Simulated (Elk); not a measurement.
# ZnS: convergence and level of theory in optics, part 2 of 2

Aim: to see which settings the spectrum of ZnS depends on, and what each costs. The cell comes from an older database entry, whose edges can differ from later determinations, mostly by under a per cent.

Elk 11.2.3 (patched build); DFT, PBE, all-electron APW+lo, Dirac cores, scalar-relativistic bands, independent-particle optical response without local fields.

So far. Step 9 (Scissors of 2 eV): ε∞ goes from 6.17 to 4.88 and the main peak goes from 5.94 to 7.94 eV, at about the same cost with the bands' step included (this step alone took 1.6 s, against 1.6 s).

The database entry behind the starting cell differs from later determinations by our own check (about 0.1 % short), so it need not match the best structure at ambient conditions.

### 10. Scissors of 3 eV

The input, elk.in:

```
tasks
  121

optcomp
  1 1

xctype
  20

nempty
  12

lorbcnd
  .true.

rgkmax
  7.0

swidth
  0.0055124

wplot
  400 100 0
  0.0 0.51449

scissor
  0.110248

sppath
  './'

avec
  0.000000000000 5.106039988739 5.106039988739
  5.106039988739 0.000000000000 5.106039988739
  5.106039988739 5.106039988739 0.000000000000

atoms
  2
  'Zn.in'
  1
  0.750000000000 0.750000000000 0.750000000000   0.000 0.000 0.000
  'S.in'
  1
  0.000000000000 0.000000000000 0.000000000000   0.000 0.000 0.000

ngridk
  11 11 11
```

On the command line:

```console
$ OMP_NUM_THREADS=4 elk
```

The program printed:

```text
┌─────────────────────────────────┐
│ Elk code version 11.2.3 started │
└─────────────────────────────────┘

Info(readinput): the functional depends on the density's gradient
 muffin-tin radial points multiplied by    2.00000
 (not where nrmtscf is given)

┌────────────────────┐
│ Current task : 121 │
└────────────────────┘
Info(checkmt): changed muffin-tin radius of species 1 (Zn) from   2.4000 to   2.2810
Info(checkmt): changed muffin-tin radius of species 2 (S) from   2.2000 to   2.0909

Info(findsymcrys): atomic basis shift (lattice) :
  0.2500000000      0.2500000000      0.2500000000
See GEOMETRY.OUT for new atomic positions

Info(dielectric):
 dielectric tensor written to EPSILON_ij.OUT
 optical conductivity written to SIGMA_ij.OUT
 for components
  i = 1, j = 1

┌──────────────────┐
│ Elk code stopped │
└──────────────────┘
```

It took 1.6 s on 4 threads of Intel Xeon Platinum 8488C (Sapphire Rapids), shared host; peak memory 0.04 GiB.

Read-outs, printed or worked out from the files:

- electronic dielectric constant ε∞, mean over x, y and z (by symmetry where fewer were run): 4.465
- main peak of Im epsilon, first axis: 8.939 eV

The runs together. Im ε against photon energy; read off at these points:

```csv
photon energy (eV),base run,scissors of 3 eV
0.00,0,0
0.50,0.0278,0.00632
1.00,0.0622,0.0129
1.50,0.122,0.0202
2.00,0.455,0.0285
2.50,0.697,0.0385
3.00,1.24,0.0513
3.50,1.96,0.0688
4.00,4.66,0.0958
4.50,5.68,0.150
4.69,6.83,0.196
5.00,5.17,0.479
5.50,8.24,0.716
6.00,12.5,1.25
6.50,11.5,1.98
7.00,6.02,4.69
7.50,8.77,5.69
8.00,7.80,5.19
8.50,4.96,8.25
8.92,3.76,12.9
9.00,3.38,12.5
9.50,3.16,11.5
10.00,2.50,6.03
10.50,2.80,8.79
11.00,1.92,7.81
11.50,1.62,4.97
12.00,1.55,3.39
12.50,1.34,3.17
13.00,1.15,2.51
13.50,0.983,2.80
```

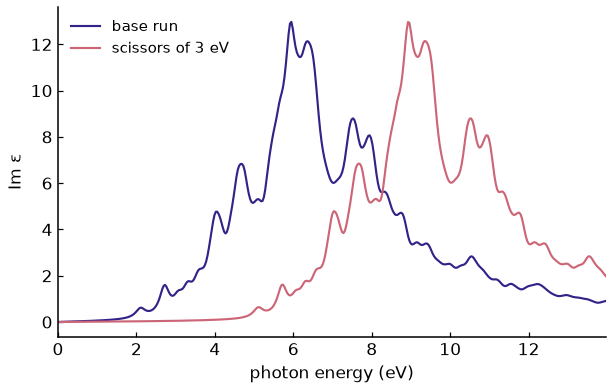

Im ε against photon energy.

ε∞ goes from 6.17 to 4.46 and the main peak goes from 5.94 to 8.94 eV, at about the same cost with the bands' step included (this step alone took 1.6 s, against 1.6 s).

### 11. RPA with local fields

Local fields let the induced charge screen the field inside the cell, which as a rule lowers ε, most along directions where the density is uneven.

This step: DFT, PBE, all-electron APW+lo, Dirac cores, scalar-relativistic bands, RPA, optical limit (Elk 11.2.3 (patched build)).

Edit elk.in of step 10 so:

```diff
@@ -1,3 +1,9 @@
 tasks
-  121
+  320
+
+fxctype
+  1
+
+gmaxrf
+  2.0
 
@@ -25,5 +31,2 @@
 
-scissor
-  0.110248
-
 sppath
```

On the command line:

```console
$ OMP_NUM_THREADS=4 elk
```

The program printed:

```text
┌─────────────────────────────────┐
│ Elk code version 11.2.3 started │
└─────────────────────────────────┘

Info(readinput): the functional depends on the density's gradient
 muffin-tin radial points multiplied by    2.00000
 (not where nrmtscf is given)

┌────────────────────┐
│ Current task : 320 │
└────────────────────┘
Info(checkmt): changed muffin-tin radius of species 1 (Zn) from   2.4000 to   2.2810
Info(checkmt): changed muffin-tin radius of species 2 (S) from   2.2000 to   2.0909

Info(findsymcrys): atomic basis shift (lattice) :
  0.2500000000      0.2500000000      0.2500000000
See GEOMETRY.OUT for new atomic positions

Info(tddftlr):
 Dielectric tensor written to EPSILON_TDDFT_ij.OUT
 Inverse written to EPSINV_TDDFT_ij.OUT
 Macroscopic part written to EPSM_TDDFT_ij.OUT
 for components
  i = 1, j = 1

 Faraday angle parameters Δδ and Δβ written to FARADAY.OUT
 MOKE Kerr angle written to KERR_TDDFT.OUT
 Magnetic linear dichroism (MLD) spectrum written to MLD.OUT

 Note that the q-vector is zero and therefore the head of the
 tensor is a 3 × 3 matrix and the wings are 3 × ngrf matrices

┌──────────────────┐
│ Elk code stopped │
└──────────────────┘
```

Elapsed: 2.3 min, on 4 threads; peak memory 0.08 GiB; 8.4 min of CPU time.

Read-outs, printed or worked out from the files:

| Property | Result |
| --- | --- |
| electronic dielectric constant ε∞, mean over x, y and z (by symmetry where fewer were run) | 5.582 |
| main peak of Im epsilon, first axis | 5.953 eV |

The runs together. Table of Im ε by photon energy; read off at these points:

```csv
photon energy (eV),base run,RPA with local fields
0.00,0,-
0.50,0.0278,0.0256
1.00,0.0622,0.0578
1.50,0.122,0.115
2.00,0.455,0.457
2.50,0.697,0.695
3.00,1.24,1.24
3.50,1.96,1.94
4.00,4.66,4.52
4.50,5.68,5.30
4.69,6.83,6.48
5.00,5.17,4.87
5.50,8.24,6.81
6.00,12.5,9.82
6.50,11.5,9.47
7.00,6.02,4.54
7.50,8.77,5.57
8.00,7.80,6.34
8.50,4.96,4.59
9.00,3.38,3.47
9.50,3.16,3.38
10.00,2.50,2.44
10.50,2.80,2.44
11.00,1.92,2.12
11.50,1.62,1.73
12.00,1.55,1.53
12.50,1.34,1.62
13.00,1.15,1.40
13.50,0.983,1.20
```

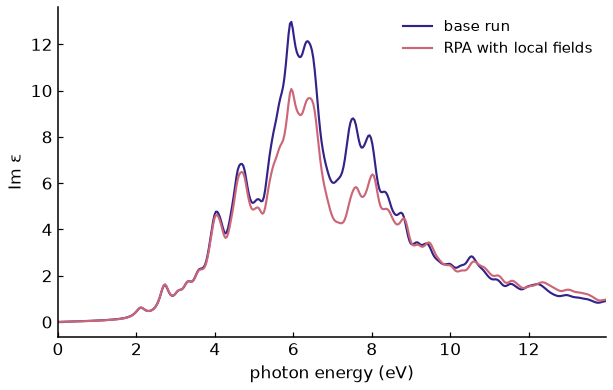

Im ε against photon energy.

ε∞ goes from 6.17 to 5.58 and the main peak goes from 5.94 to 5.95 eV, at 9.1 times the base run's time with the bands' step included (this step alone took 2.3 min, against 1.6 s).

### 12. RPA with local fields with scissors of 0.5 eV

Edit elk.in of step 11 so:

```diff
@@ -31,2 +31,5 @@
 
+scissor
+  0.018375
+
 sppath
```

On the command line:

```console
$ OMP_NUM_THREADS=4 elk
```

The program printed:

```text
┌─────────────────────────────────┐
│ Elk code version 11.2.3 started │
└─────────────────────────────────┘

Info(readinput): the functional depends on the density's gradient
 muffin-tin radial points multiplied by    2.00000
 (not where nrmtscf is given)

┌────────────────────┐
│ Current task : 320 │
└────────────────────┘
Info(checkmt): changed muffin-tin radius of species 1 (Zn) from   2.4000 to   2.2810
Info(checkmt): changed muffin-tin radius of species 2 (S) from   2.2000 to   2.0909

Info(findsymcrys): atomic basis shift (lattice) :
  0.2500000000      0.2500000000      0.2500000000
See GEOMETRY.OUT for new atomic positions

Info(tddftlr):
 Dielectric tensor written to EPSILON_TDDFT_ij.OUT
 Inverse written to EPSINV_TDDFT_ij.OUT
 Macroscopic part written to EPSM_TDDFT_ij.OUT
 for components
  i = 1, j = 1

 Faraday angle parameters Δδ and Δβ written to FARADAY.OUT
 MOKE Kerr angle written to KERR_TDDFT.OUT
 Magnetic linear dichroism (MLD) spectrum written to MLD.OUT

 Note that the q-vector is zero and therefore the head of the
 tensor is a 3 × 3 matrix and the wings are 3 × ngrf matrices

┌──────────────────┐
│ Elk code stopped │
└──────────────────┘
```

The job ended after 1.8 min (4 threads; peak memory 0.07 GiB; 6.7 min of CPU time).

This step gave:

- electronic dielectric constant ε∞, mean over x, y and z (by symmetry where fewer were run): 5.231
- main peak of Im epsilon, first axis: 6.453 eV

The runs together. The Im ε by photon energy; read off at these points:

```csv
photon energy (eV),base run,RPA with local fields with scissors of 0.5 eV
0.0,0,-
1.0,0.0622,0.0392
2.0,0.455,0.124
3.0,1.24,0.700
4.0,4.66,1.94
4.7,6.81,3.95
5.0,5.17,5.31
6.0,12.5,6.81
6.4,12.1,9.73
7.0,6.02,9.50
7.5,8.77,4.56
8.0,7.80,5.58
8.5,4.96,6.37
9.0,3.38,4.61
10.0,2.50,3.40
11.0,1.92,2.45
12.0,1.55,1.74
13.0,1.15,1.63
```

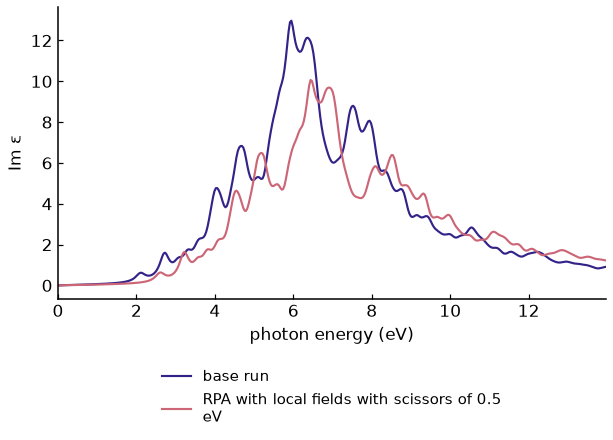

Im ε, plotted against photon energy.

ε∞ goes from 6.17 to 5.23 and the main peak goes from 5.94 to 6.45 eV, at 7.3 times the base run's time with the bands' step included (this step alone took 1.8 min, against 1.6 s). Kernel and scissors change together here, so their effects are mixed.

### 13. RPA with local fields with scissors of 1 eV

The induced potential is part of this response.

Edit elk.in of step 12 so:

```diff
@@ -32,3 +32,3 @@
 scissor
-  0.018375
+  0.036749
```

On the command line:

```console
$ OMP_NUM_THREADS=4 elk
```

The program printed:

```text
┌─────────────────────────────────┐
│ Elk code version 11.2.3 started │
└─────────────────────────────────┘

Info(readinput): the functional depends on the density's gradient
 muffin-tin radial points multiplied by    2.00000
 (not where nrmtscf is given)

┌────────────────────┐
│ Current task : 320 │
└────────────────────┘
Info(checkmt): changed muffin-tin radius of species 1 (Zn) from   2.4000 to   2.2810
Info(checkmt): changed muffin-tin radius of species 2 (S) from   2.2000 to   2.0909

Info(findsymcrys): atomic basis shift (lattice) :
  0.2500000000      0.2500000000      0.2500000000
See GEOMETRY.OUT for new atomic positions

Info(tddftlr):
 Dielectric tensor written to EPSILON_TDDFT_ij.OUT
 Inverse written to EPSINV_TDDFT_ij.OUT
 Macroscopic part written to EPSM_TDDFT_ij.OUT
 for components
  i = 1, j = 1

 Faraday angle parameters Δδ and Δβ written to FARADAY.OUT
 MOKE Kerr angle written to KERR_TDDFT.OUT
 Magnetic linear dichroism (MLD) spectrum written to MLD.OUT

 Note that the q-vector is zero and therefore the head of the
 tensor is a 3 × 3 matrix and the wings are 3 × ngrf matrices

┌──────────────────┐
│ Elk code stopped │
└──────────────────┘
```

Elapsed: 1.7 min, on 4 threads; peak memory 0.06 GiB.

This step gave:

- electronic dielectric constant ε∞, mean over x, y and z (by symmetry where fewer were run): 4.938
- main peak of Im epsilon, first axis: 6.953 eV

The runs together. The Im ε by photon energy; read off at these points:

```csv
photon energy (eV),base run,RPA with local fields with scissors of 1 eV
0.00,0,-
0.50,0.0278,0.0136
1.00,0.0622,0.0287
1.50,0.122,0.0475
2.00,0.455,0.0751
2.50,0.697,0.130
3.00,1.24,0.469
3.50,1.96,0.701
4.00,4.66,1.25
4.50,5.68,1.95
4.69,6.83,2.29
5.00,5.17,4.53
5.50,8.24,5.31
6.00,12.5,4.88
6.50,11.5,6.82
7.00,6.02,9.85
7.50,8.77,9.50
8.00,7.80,4.57
8.50,4.96,5.59
9.00,3.38,6.38
9.50,3.16,4.63
10.00,2.50,3.51
10.50,2.80,3.42
11.00,1.92,2.47
11.50,1.62,2.47
12.00,1.55,2.14
12.50,1.34,1.75
13.00,1.15,1.55
13.50,0.983,1.64
```

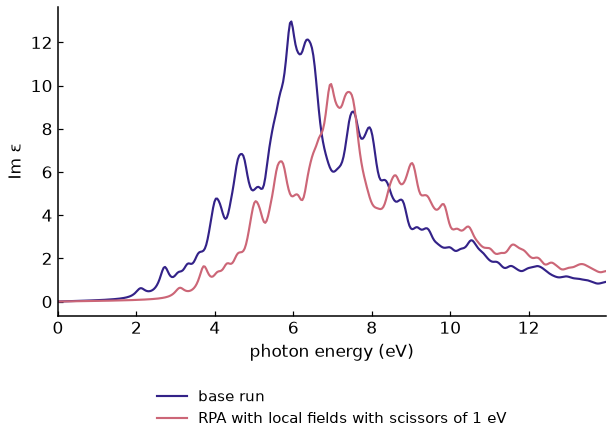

Im ε, plotted against photon energy.

ε∞ goes from 6.17 to 4.94 and the main peak goes from 5.94 to 6.95 eV, at 7.1 times the base run's time with the bands' step included (this step alone took 1.7 min, against 1.6 s). Kernel and scissors change together here, so their effects are mixed.

### 14. Runs side by side

Times include the step that made the bands; memory is that of the last step alone.

Times are for 4 threads of Intel Xeon Platinum 8488C (Sapphire Rapids), shared host. The series side by side:

```csv
no.,run,"electronic dielectric constant ε∞, mean over x, y and z (by symmetry where fewer were run)","main peak of Im epsilon, first axis (eV)",time,memory (GiB)
1,independent particles,6.166,5.940,17 s,0.04
2,scissors of 0.25 eV,5.954,6.190,17 s,0.03
3,scissors of 0.5 eV,5.761,6.440,17 s,0.03
4,scissors of 0.75 eV,5.584,6.690,17 s,0.04
5,scissors of 1 eV,5.422,6.939,17 s,0.04
6,scissors of 1.5 eV,5.132,7.439,17 s,0.04
7,scissors of 2 eV,4.880,7.940,17 s,0.04
8,scissors of 3 eV,4.465,8.939,17 s,0.04
9,RPA with local fields,5.582,5.953,2.5 min,0.08
10,RPA with local fields with scissors of 0.5 eV,5.231,6.453,2.1 min,0.07
11,RPA with local fields with scissors of 1 eV,4.938,6.953,2 min,0.06
```

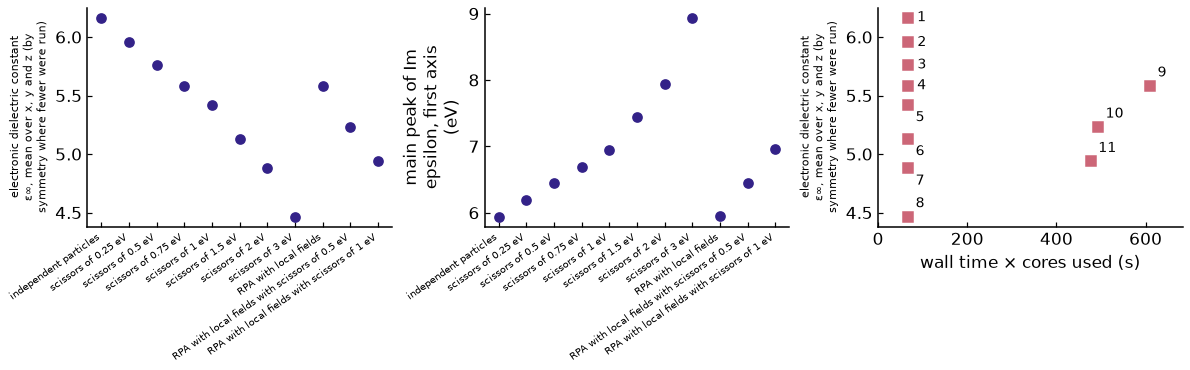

The series as plots; the last panel sets the first result against cost, with the runs numbered as in the table.

### 15. Results

```json
{"electronic dielectric constant ε∞, mean over x, y and z (by symmetry where fewer were run) (independent particles)": "6.17", "main peak of Im epsilon, first axis": "5.94 eV"}
```

ε∞ moves most in “scissors of 3 eV” (-28 %), “scissors of 2 eV” (-21 %) and “RPA with local fields with scissors of 1 eV” (-20 %). On the mesh the gap is 2.10 eV and the least direct gap 2.10 eV. Across the runs of step 14 the electronic dielectric constant ε∞, mean over x, y and z (by symmetry where fewer were run) runs from 4.46 (scissors of 3 eV) to 6.17 (independent particles), while the wall time spans a factor of 9.1. In the base spectrum excitons and phonon-assisted transitions are missing, and so are local fields; PBE gaps are as a rule too small, which pulls the onset down and ε∞ up. The sum runs over mesh points, so small or evenly spaced maxima can still be ripples of the mesh.

[Machine, clock and banner lines and Python warnings are left out of the logs.]

[Logs are printed without paths, hosts, clocks, repeated set-up lines and the standing remarks that a program may print on its own settings, such as how far it seeks lower states.]

[Hosts, paths, dates, database ids (printed as entryN), source tags and the programs' standing remarks are cut or masked in the printed files.]
